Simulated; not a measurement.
## Single-point calculation of Ti (part 1 of 2)

The run: single-point calculation of Ti (slab, 20 atoms in the cell). Method and program: DFT PBE, scalar-relativistic, plane waves, PAW, spin-polarised.

The structure derives from an entry of the Crystallography Open Database. It belongs to a series of runs on one base structure; here: the slab alone at its places under the adsorbate. Figures and captions count atoms from 1; the log counts them from 0 in places.

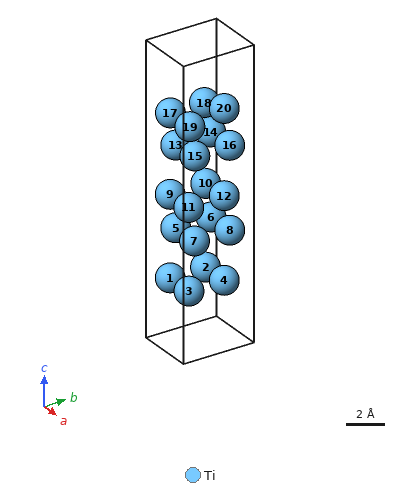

The structure as given in the input (spheres-only view of the cell of the calculation, with the vacuum cut short, seen slightly off an axis; atoms are numbered from 1 in the order of the input). An atom can appear more than once, as a periodic image.

### Input
```yaml
crystal:
  lattice:
    - [5.89999572, 0.0, 0.0]
    - [-2.94999786, 5.10954618, 0.0]
    - [0.0, 0.0, 31.991999809]
  atoms:
    - { symbol: Ti, position: [0.3333333334, 0.1666666666, 0.3125781464], spin: 0.75 }
    - { symbol: Ti, position: [0.3333333332, 0.6666666664, 0.3125781464], spin: 0.75 }
    - { symbol: Ti, position: [0.8333333336, 0.1666666666, 0.3125781464], spin: 0.75 }
    - { symbol: Ti, position: [0.8333333334, 0.6666666664, 0.3125781464], spin: 0.73 }
    - { symbol: Ti, position: [0.1666666666, 0.3333333332, 0.3858152046] }
    - { symbol: Ti, position: [0.1666666664, 0.833333333, 0.3858152046] }
    - { symbol: Ti, position: [0.6666666668, 0.3333333332, 0.3858152046] }
    - { symbol: Ti, position: [0.6666666666, 0.833333333, 0.3858152046] }
    - { symbol: Ti, position: [0.3347119941, 0.1652880059, 0.4579545331] }
    - { symbol: Ti, position: [0.3347119939, 0.6694239878, 0.4579545331] }
    - { symbol: Ti, position: [0.8305760122, 0.1652880059, 0.4579545331] }
    - { symbol: Ti, position: [0.8333333334, 0.6666666664, 0.4598053777] }
    - { symbol: Ti, position: [0.1666666666, 0.3333333332, 0.5295646947] }
    - { symbol: Ti, position: [0.162517277, 0.8312586383, 0.5335853674] }
    - { symbol: Ti, position: [0.6687413615, 0.3374827226, 0.5335853674] }
    - { symbol: Ti, position: [0.6687413613, 0.8312586383, 0.5335853674] }
    - { symbol: Ti, position: [0.3269558073, 0.1730441927, 0.5989183995], spin: 0.31 }
    - { symbol: Ti, position: [0.3269558071, 0.6539116142, 0.5989183995], spin: 0.31 }
    - { symbol: Ti, position: [0.8460883858, 0.1730441927, 0.5989183995], spin: 0.31 }
    - { symbol: Ti, position: [0.8333333334, 0.6666666664, 0.6114094753] }
basis:
  ecutwfc: 420.0
  fft_grid_basis: typed
kpoints:
  mp_grid: { grid: [6, 6, 1] }
hamiltonian:
  xc: pbe
  pseudopotentials: { kind: paw }
scf:
  occupations: { method: gaussian, width: 0.1 }
output:
  forces: true
  eigenvalues: true
  populations: true
  write_density: true
  volumetric_format: npy
efield:
  axis: 3
  dipole_correction: true
  ramp_width: 0.04
magnetization:
  spin_polarized: true
```

Launched with:
```bash
dft run input.yaml --threads 4 --pin off --max-ram 8847MiB --backend cpu --events-out ev --progress --plain --runs-dir out
```

### Output
```
Engine: dft, x86_64-unknown-linux-gnu
Pseudopotentials: kind: paw
Pseudopotential: Ti, paw, valence charge 12, recommended cutoff 420 eV (normal), Ti.paw
Functional definition: PBE
  parameter kappa = 0.804
  parameter beta = 0.06672455060314922
  exchange = pbe_x(kappa = kappa, mu = beta*pi^2/3)
  correlation = pbe_c(beta = beta)
Crystal: 20 atoms, lattice volume = 964.440 Å³
Basis set: ecut = 420 eV, 18707 PW (Γ), exchange–correlation on 80×80×432 points (8 copies of the dense FFT grid, shifted against one another)
Bands: 147, of which v1, the nominal top of the filled ones, is band 120 counted from 1 (119 counted from 0)
Symmetry: 6 space group operations
k-points: 7 of 36 (time reversal used)
Non-local potential: Ti, projectors of the file, l = 0: 3, l = 1: 2, l = 2: 3, l = 3: 1
PAW form: soft (Blöchl's): semilocal exchange-correlation on the pseudo side does not see the compensation charge
PAW one-centre angular grid: Ti, 590 points (default); XC on 64 Gauss nodes
Initial density: superposition of atomic densities (neutral atoms: chi_scale 0, normalization atom)
Starting moments: Σ|m| = 3.91 μB on 7 of 20 sites
Initial wavefunctions: pseudopotential atomic-orbital guess
Functional: x = pbe(κ = 0.804, μ = 0.2195149727645171), c = pbe(β = 0.06672455060314922)
SCF iter   1: F=—  HF=-50001.322736 eV  |F-HF|=—  |Δ(HF+E_count)|=         —  Δρ=3.03e-2 (↑3.03e-2 ↓2.00e-2)  dr2=3.11e2  dr2_m=6.95e-1  M=1.112 μB ∫|m|=1.331 μB  β_m=0.42  ethr=3.10e-3  p=-0.000 e·Å  D=-7.08e-7 V/Å  ΔV_dip=0.00 eV  dr2_dipole=6.96e-3  V_vac-E_F(+/−)=8.07/8.07 eV  ⟨swp⟩=10.1  Hψ=10068  notcnv=0
Mixer restart at iter 1: flushing history
efield: sawtooth ramp at fractional position 0.9420 (placed from the atoms, in the widest stretch of the axis that holds none; the zero of the levels goes with the place), width 0.0400; the density the first Hamiltonian is built on has a dipole p = -0.000 e·Å; the dipole correction subtracts the counter field D = -7.08e-7 V/Å, which shifts the + side's vacuum level by +0.00 eV against the − side's; the planar-averaged density in the ramp window peaks in size at 2.7e-6 e/Å³
preconditioner: auto → LDOS  [metal: Δε(μ)=0.002 eV  Ē_g=2.629 eV  σ=0.100 eV  W_gap=0.01  n_scr=154 (ndim 8)  ℏωp=10.7 eV  f_vac=0.568  D(μ)=34.91/eV (n_scr^D=296)]
spin=Collinear: LDOS preconditioning applied to the charge; magnetization (m = ρ↑ − ρ↓) channel mixes plain (no charge-response kernel on spin).
SCF iter   2: F=—  HF=-49990.160531 eV  |F-HF|=—  |Δ(HF+E_count)|=    1.12e1  Δρ=1.77e-2 (↑1.77e-2 ↓1.18e-2)  dr2=1.24e2  dr2_m=2.37e-1  M=1.066 μB ∫|m|=1.309 μB  β_m=0.50  ethr=3.10e-3  p=0.076 e·Å  D=1.42e-2 V/Å  ΔV_dip=-0.46 eV  dr2_dipole=5.85e-1  V_vac-E_F(+/−)=6.21/6.67 eV  ⟨swp⟩=3.3  Hψ=3422  notcnv=0  defer=118
density mixer auto → msr1: a metal under ldos (density of states about μ 3.43 of a free-electron gas's, 154 screened modes)
SCF iter   3: F=—  HF=-49986.363194 eV  |F-HF|=—  |Δ(HF+E_count)|=    3.80e0  Δρ=1.17e-2 (↑1.16e-2 ↓1.17e-2)  dr2=4.98e1  dr2_m=5.94e-3  M=0.746 μB ∫|m|=1.024 μB  β_m=0.55  ethr=3.10e-3  p=0.152 e·Å  D=2.86e-2 V/Å  ΔV_dip=-0.91 eV  dr2_dipole=1.10e1  V_vac-E_F(+/−)=3.29/4.20 eV  ⟨swp⟩=6.5  Hψ=6540  notcnv=0  defer=118
SCF iter   4: F=—  HF=-49985.652130 eV  |F-HF|=—  |Δ(HF+E_count)|=   7.11e-1  Δρ=4.72e-3 (↑4.72e-3 ↓4.69e-3)  dr2=8.94e0  dr2_m=2.23e-3  M=0.935 μB ∫|m|=1.181 μB  β_m=0.74  ethr=3.10e-3  p=0.114 e·Å  D=2.14e-2 V/Å  ΔV_dip=-0.69 eV  dr2_dipole=2.64e0  V_vac-E_F(+/−)=3.93/4.61 eV  ⟨swp⟩=3.4  Hψ=2668  notcnv=0  defer=114
SCF iter   5: F=—  HF=-49985.622159 eV  |F-HF|=—  |Δ(HF+E_count)|=   3.00e-2  Δρ=2.78e-3 (↑2.78e-3 ↓2.71e-3)  dr2=1.51e0  dr2_m=1.53e-3  M=1.239 μB ∫|m|=1.441 μB  β_m=0.65  ethr=3.10e-3  p=0.070 e·Å  D=1.31e-2 V/Å  ΔV_dip=-0.42 eV  dr2_dipole=3.75e-1  V_vac-E_F(+/−)=4.24/4.66 eV  ⟨swp⟩=2.0  Hψ=2293  notcnv=0  defer=115
SCF iter   6: F=—  HF=-49985.594763 eV  |F-HF|=—  |Δ(HF+E_count)|=   2.74e-2  Δρ=1.03e-3 (↑1.03e-3 ↓7.54e-4)  dr2=3.48e-2  dr2_m=4.57e-3  M=1.517 μB ∫|m|=1.715 μB  β_m=0.83  ethr=6.30e-4  p=0.052 e·Å  D=9.77e-3 V/Å  ΔV_dip=-0.31 eV  dr2_dipole=6.50e-3  V_vac-E_F(+/−)=4.33/4.64 eV  ⟨swp⟩=4.0  Hψ=3015  notcnv=0  defer=125
SCF iter   7: F=—  HF=-49985.612334 eV  |F-HF|=—  |Δ(HF+E_count)|=   1.76e-2  Δρ=1.17e-3 (↑9.91e-4 ↓1.17e-3)  dr2=4.62e-2  dr2_m=7.27e-3  M=2.063 μB ∫|m|=2.295 μB  β_m=0.83  ethr=1.45e-5  p=0.037 e·Å  D=6.96e-3 V/Å  ΔV_dip=-0.22 eV  dr2_dipole=2.19e-3  V_vac-E_F(+/−)=4.30/4.52 eV  ⟨swp⟩=3.2  Hψ=3818  notcnv=0  defer=126
SCF iter   8: F=—  HF=-49985.631754 eV  |F-HF|=—  |Δ(HF+E_count)|=   1.94e-2  Δρ=1.12e-3 (↑1.12e-3 ↓1.03e-3)  dr2=7.14e-2  dr2_m=8.15e-3  M=2.818 μB ∫|m|=3.145 μB  β_m=0.30  ethr=1.45e-5  p=0.022 e·Å  D=4.06e-3 V/Å  ΔV_dip=-0.13 eV  dr2_dipole=9.18e-3  V_vac-E_F(+/−)=4.26/4.39 eV  ⟨swp⟩=2.9  Hψ=3025  notcnv=0  defer=127
SCF iter   9: F=—  HF=-49985.645788 eV  |F-HF|=—  |Δ(HF+E_count)|=   1.40e-2  Δρ=9.09e-4 (↑8.59e-4 ↓9.09e-4)  dr2=3.94e-2  dr2_m=4.69e-3  M=3.432 μB ∫|m|=3.862 μB  β_m=0.70  ethr=1.45e-5  p=0.014 e·Å  D=2.58e-3 V/Å  ΔV_dip=-0.08 eV  dr2_dipole=3.04e-3  V_vac-E_F(+/−)=4.21/4.29 eV  ⟨swp⟩=2.9  Hψ=2697  notcnv=0  defer=127
SCF iter  10: F=—  HF=-49985.661573 eV  |F-HF|=—  |Δ(HF+E_count)|=   1.58e-2  Δρ=5.52e-4 (↑5.52e-4 ↓4.55e-4)  dr2=3.37e-2  dr2_m=1.40e-3  M=4.559 μB ∫|m|=5.252 μB  β_m=0.78  ethr=1.45e-5  p=-0.005 e·Å  D=-9.46e-4 V/Å  ΔV_dip=0.03 eV  dr2_dipole=8.78e-3  V_vac-E_F(+/−)=4.20/4.17 eV  ⟨swp⟩=3.6  Hψ=3267  notcnv=0  defer=119
SCF iter  11: F=—  HF=-49985.660982 eV  |F-HF|=—  |Δ(HF+E_count)|=   5.91e-4  Δρ=3.12e-4 (↑3.12e-4 ↓2.87e-4)  dr2=8.33e-4  dr2_m=7.06e-4  M=4.210 μB ∫|m|=4.825 μB  β_m=0.82  ethr=1.40e-5  p=0.001 e·Å  D=1.50e-4 V/Å  ΔV_dip=-0.00 eV  dr2_dipole=4.19e-5  V_vac-E_F(+/−)=4.21/4.22 eV  ⟨swp⟩=2.5  Hψ=2811  notcnv=0  defer=111
SCF iter  12: F=—  HF=-49985.662977 eV  |F-HF|=—  |Δ(HF+E_count)|=   1.99e-3  Δρ=2.26e-4 (↑2.26e-4 ↓1.79e-4)  dr2=2.29e-3  dr2_m=3.15e-4  M=4.600 μB ∫|m|=5.332 μB  β_m=0.82  ethr=3.47e-7  p=-0.008 e·Å  D=-1.55e-3 V/Å  ΔV_dip=0.05 eV  dr2_dipole=1.18e-3  V_vac-E_F(+/−)=4.22/4.17 eV  ⟨swp⟩=4.4  Hψ=4557  notcnv=0  defer=111
SCF iter  13: F=—  HF=-49985.663354 eV  |F-HF|=—  |Δ(HF+E_count)|=   3.77e-4  Δρ=1.18e-4 (↑1.16e-4 ↓1.18e-4)  dr2=2.37e-4  dr2_m=1.08e-4  M=4.544 μB ∫|m|=5.269 μB  β_m=0.91  ethr=3.47e-7  p=-0.009 e·Å  D=-1.60e-3 V/Å  ΔV_dip=0.05 eV  dr2_dipole=7.94e-5  V_vac-E_F(+/−)=4.23/4.18 eV  ⟨swp⟩=2.7  Hψ=2798  notcnv=0  defer=111
SCF iter  14: F=—  HF=-49985.663385 eV  |F-HF|=—  |Δ(HF+E_count)|=   3.07e-5  Δρ=1.60e-4 (↑1.60e-4 ↓1.45e-4)  dr2=3.81e-4  dr2_m=1.87e-4  M=4.528 μB ∫|m|=5.251 μB  β_m=0.90  ethr=9.89e-8  p=-0.008 e·Å  D=-1.45e-3 V/Å  ΔV_dip=0.05 eV  dr2_dipole=7.09e-5  V_vac-E_F(+/−)=4.24/4.19 eV  ⟨swp⟩=3.8  Hψ=3869  notcnv=0  defer=111
SCF iter  15: F=—  HF=-49985.663762 eV  |F-HF|=—  |Δ(HF+E_count)|=   3.77e-4  Δρ=2.13e-4 (↑2.13e-4 ↓1.81e-4)  dr2=4.79e-4  dr2_m=3.22e-4  M=4.833 μB ∫|m|=5.648 μB  β_m=0.98  ethr=9.89e-8  p=-0.011 e·Å  D=-2.10e-3 V/Å  ΔV_dip=0.07 eV  dr2_dipole=1.79e-4  V_vac-E_F(+/−)=4.23/4.17 eV  ⟨swp⟩=4.4  Hψ=4644  notcnv=0  defer=111
SCF iter  16: F=—  HF=-49985.664634 eV  |F-HF|=—  |Δ(HF+E_count)|=   8.72e-4  Δρ=1.84e-4 (↑1.84e-4 ↓1.16e-4)  dr2=3.08e-4  dr2_m=1.53e-4  M=4.909 μB ∫|m|=5.738 μB  β_m=0.99  ethr=9.89e-8  p=-0.010 e·Å  D=-1.90e-3 V/Å  ΔV_dip=0.06 eV  dr2_dipole=2.96e-6  V_vac-E_F(+/−)=4.23/4.17 eV  ⟨swp⟩=3.9  Hψ=4438  notcnv=0  defer=111
SCF iter  17: F=—  HF=-49985.665209 eV  |F-HF|=—  |Δ(HF+E_count)|=   5.75e-4  Δρ=1.10e-4 (↑1.10e-4 ↓9.91e-5)  dr2=1.71e-4  dr2_m=8.51e-5  M=4.994 μB ∫|m|=5.841 μB  β_m=0.99  ethr=9.89e-8  p=-0.008 e·Å  D=-1.47e-3 V/Å  ΔV_dip=0.05 eV  dr2_dipole=5.51e-6  V_vac-E_F(+/−)=4.23/4.18 eV  ⟨swp⟩=4.0  Hψ=4539  notcnv=0  defer=111
SCF iter  18: F=—  HF=-49985.665413 eV  |F-HF|=—  |Δ(HF+E_count)|=   2.04e-4  Δρ=1.09e-4 (↑1.09e-4 ↓7.81e-5)  dr2=2.03e-4  dr2_m=6.81e-5  M=5.058 μB ∫|m|=5.915 μB  β_m=0.11  ethr=7.11e-8  p=-0.008 e·Å  D=-1.42e-3 V/Å  ΔV_dip=0.05 eV  dr2_dipole=4.52e-5  V_vac-E_F(+/−)=4.23/4.18 eV  ⟨swp⟩=3.9  Hψ=4358  notcnv=0  defer=111
SCF iter  19: F=—  HF=-49985.665675 eV  |F-HF|=—  |Δ(HF+E_count)|=   2.62e-4  Δρ=8.19e-5 (↑7.91e-5 ↓8.19e-5)  dr2=8.18e-5  dr2_m=5.09e-5  M=5.161 μB ∫|m|=6.027 μB  β_m=0.08  ethr=7.11e-8  p=-0.007 e·Å  D=-1.29e-3 V/Å  ΔV_dip=0.04 eV  dr2_dipole=1.11e-5  V_vac-E_F(+/−)=4.22/4.18 eV  ⟨swp⟩=3.9  Hψ=4241  notcnv=0  defer=111
SCF iter  20: F=—  HF=-49985.665897 eV  |F-HF|=—  |Δ(HF+E_count)|=   2.22e-4  Δρ=6.30e-5 (↑6.30e-5 ↓5.42e-5)  dr2=3.79e-5  dr2_m=2.75e-5  M=5.224 μB ∫|m|=6.113 μB  β_m=0.57  ethr=3.41e-8  p=-0.007 e·Å  D=-1.23e-3 V/Å  ΔV_dip=0.04 eV  dr2_dipole=8.96e-6  V_vac-E_F(+/−)=4.22/4.18 eV  ⟨swp⟩=3.9  Hψ=4450  notcnv=0  defer=111
SCF iter  21: F=—  HF=-49985.666098 eV  |F-HF|=—  |Δ(HF+E_count)|=         —  Δρ=5.77e-5 (↑5.77e-5 ↓5.24e-5)  dr2=2.83e-5  dr2_m=2.33e-5  M=5.437 μB ∫|m|=6.389 μB  β_m=0.57  ethr=1.58e-8  p=-0.005 e·Å  D=-9.48e-4 V/Å  ΔV_dip=0.03 eV  dr2_dipole=1.46e-6  V_vac-E_F(+/−)=4.21/4.18 eV  ⟨swp⟩=5.7  Hψ=5218  notcnv=0  defer=112
SCF iter  22: F=—  HF=-49985.666132 eV  |F-HF|=—  |Δ(HF+E_count)|=   3.34e-5  Δρ=4.04e-5 (↑4.04e-5 ↓3.54e-5)  dr2=1.37e-5  dr2_m=1.21e-5  M=5.371 μB ∫|m|=6.307 μB  β_m=0.72  ethr=1.18e-8  p=-0.005 e·Å  D=-9.91e-4 V/Å  ΔV_dip=0.03 eV  dr2_dipole=4.57e-6  V_vac-E_F(+/−)=4.21/4.18 eV  ⟨swp⟩=4.1  Hψ=4511  notcnv=0  defer=112
SCF iter  23: F=—  HF=-49985.666134 eV  |F-HF|=—  |Δ(HF+E_count)|=   2.27e-6  Δρ=3.59e-5 (↑3.59e-5 ↓2.74e-5)  dr2=9.66e-6  dr2_m=8.01e-6  M=5.424 μB ∫|m|=6.377 μB  β_m=0.89  ethr=5.70e-9  p=-0.005 e·Å  D=-8.68e-4 V/Å  ΔV_dip=0.03 eV  dr2_dipole=1.01e-6  V_vac-E_F(+/−)=4.21/4.18 eV  ⟨swp⟩=4.9  Hψ=4747  notcnv=0  defer=112
SCF iter  24: F=—  HF=-49985.666153 eV  |F-HF|=—  |Δ(HF+E_count)|=   1.88e-5  Δρ=1.48e-5 (↑1.48e-5 ↓1.48e-5)  dr2=3.55e-6  dr2_m=1.51e-6  M=5.393 μB ∫|m|=6.343 μB  β_m=0.95  ethr=4.02e-9  p=-0.005 e·Å  D=-9.30e-4 V/Å  ΔV_dip=0.03 eV  dr2_dipole=5.61e-7  V_vac-E_F(+/−)=4.21/4.18 eV  ⟨swp⟩=4.1  Hψ=4505  notcnv=0  defer=112
SCF iter  25: F=—  HF=-49985.666154 eV  |F-HF|=—  |Δ(HF+E_count)|=   1.73e-6  Δρ=1.27e-5 (↑1.27e-5 ↓1.14e-5)  dr2=1.95e-6  dr2_m=9.96e-7  M=5.385 μB ∫|m|=6.335 μB  β_m=0.91  ethr=1.48e-9  p=-0.005 e·Å  D=-9.44e-4 V/Å  ΔV_dip=0.03 eV  dr2_dipole=2.21e-7  V_vac-E_F(+/−)=4.21/4.18 eV  ⟨swp⟩=3.4  Hψ=4055  notcnv=0  defer=112
SCF iter  26: F=—  HF=-49985.666156 eV  |F-HF|=—  |Δ(HF+E_count)|=   1.40e-6  Δρ=4.27e-6 (↑4.27e-6 ↓4.22e-6)  dr2=6.29e-7  dr2_m=1.21e-7  M=5.394 μB ∫|m|=6.349 μB  β_m=0.96  ethr=8.14e-10  p=-0.005 e·Å  D=-9.57e-4 V/Å  ΔV_dip=0.03 eV  dr2_dipole=1.34e-7  V_vac-E_F(+/−)=4.21/4.18 eV  ⟨swp⟩=4.1  Hψ=4456  notcnv=0  defer=112
SCF iter  27: F=—  HF=-49985.666156 eV  |F-HF|=—  |Δ(HF+E_count)|=   2.27e-7  Δρ=3.04e-6 (↑3.04e-6 ↓3.03e-6)  dr2=1.56e-7  dr2_m=6.91e-8  M=5.395 μB ∫|m|=6.350 μB  β_m=0.98  ethr=2.62e-10  p=-0.005 e·Å  D=-9.62e-4 V/Å  ΔV_dip=0.03 eV  dr2_dipole=3.24e-8  V_vac-E_F(+/−)=4.21/4.18 eV  ⟨swp⟩=2.7  Hψ=2775  notcnv=0  defer=112
SCF iter  28: F=—  HF=-49985.666156 eV  |F-HF|=—  |Δ(HF+E_count)|=   1.48e-7  Δρ=2.39e-6 (↑2.39e-6 ↓1.90e-6)  dr2=9.41e-8  dr2_m=2.42e-8  M=5.395 μB ∫|m|=6.350 μB  β_m=0.99  ethr=6.52e-11  p=-0.005 e·Å  D=-9.66e-4 V/Å  ΔV_dip=0.03 eV  dr2_dipole=2.76e-10  V_vac-E_F(+/−)=4.21/4.18 eV  ⟨swp⟩=4.0  Hψ=4426  notcnv=0  defer=112
SCF iter  29: F=—  HF=-49985.666156 eV  |F-HF|=—  |Δ(HF+E_count)|=   8.72e-8  Δρ=1.31e-6 (↑1.23e-6 ↓1.31e-6)  dr2=1.67e-8  dr2_m=1.23e-8  M=5.395 μB ∫|m|=6.350 μB  β_m=0.99  ethr=3.92e-11  p=-0.005 e·Å  D=-9.68e-4 V/Å  ΔV_dip=0.03 eV  dr2_dipole=2.83e-9  V_vac-E_F(+/−)=4.21/4.18 eV  ⟨swp⟩=3.4  Hψ=3962  notcnv=0  defer=112
SCF iter  30: F=—  HF=-49985.666156 eV  |F-HF|=—  |Δ(HF+E_count)|=   4.57e-8  Δρ=1.39e-6 (↑1.39e-6 ↓8.48e-7)  dr2=1.04e-7  dr2_m=1.74e-9  M=5.394 μB ∫|m|=6.349 μB  β_m=0.86  ethr=6.97e-12  p=-0.005 e·Å  D=-9.67e-4 V/Å  ΔV_dip=0.03 eV  dr2_dipole=6.51e-9  V_vac-E_F(+/−)=4.21/4.18 eV  ⟨swp⟩=4.8  Hψ=5142  notcnv=0  defer=111
SCF iter  31: F=-49985.666156 eV  HF=-49985.666156 eV  |F-HF|=3.28e-9  |Δ(HF+E_count)|=   1.09e-8  Δρ=2.23e-7 (↑2.23e-7 ↓2.19e-7)  dr2=1.84e-9  dr2_m=2.80e-10  M=5.393 μB ∫|m|=6.348 μB  ethr=6.97e-12  p=-0.005 e·Å  D=-9.68e-4 V/Å  ΔV_dip=0.03 eV  dr2_dipole=2.11e-10  V_vac-E_F(+/−)=4.21/4.18 eV  ⟨swp⟩=20.4  Hψ=11125  notcnv=0
SCF 1 converged in 31 iterations: F = -49985.666156 eV  dr2 = 1.84e-9
  greatest PAW one-centre occupation: 0.999 electrons in one spin orbital (limit 2), on the Ti atom at site 12 (counted from 0), in its partial waves of l = 0
```

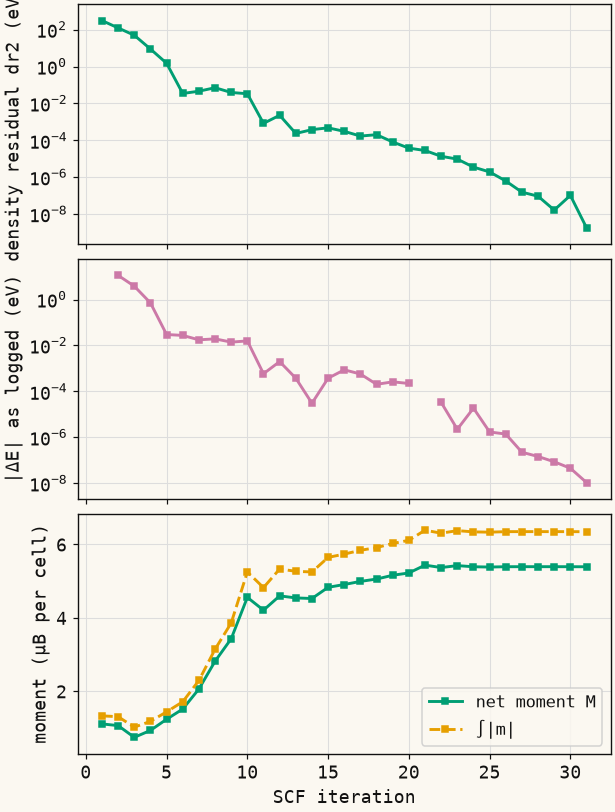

Convergence of the self-consistent field: density residual dr2, size of the energy change and magnetic moment against the SCF iteration. The residual falls unevenly and jumps up by a factor of two or more 2 times on the way down. The net moment goes from 1.1 to 5.4 μB per cell.

Time and hardware: the PBE single point behind this (20 atoms in its input) took 3 min on 4 threads of Intel Xeon Platinum 8259CL (Skylake/Cascade Lake), with a peak memory of 3.5 GiB. The host was shared with other jobs. The program was a development build.
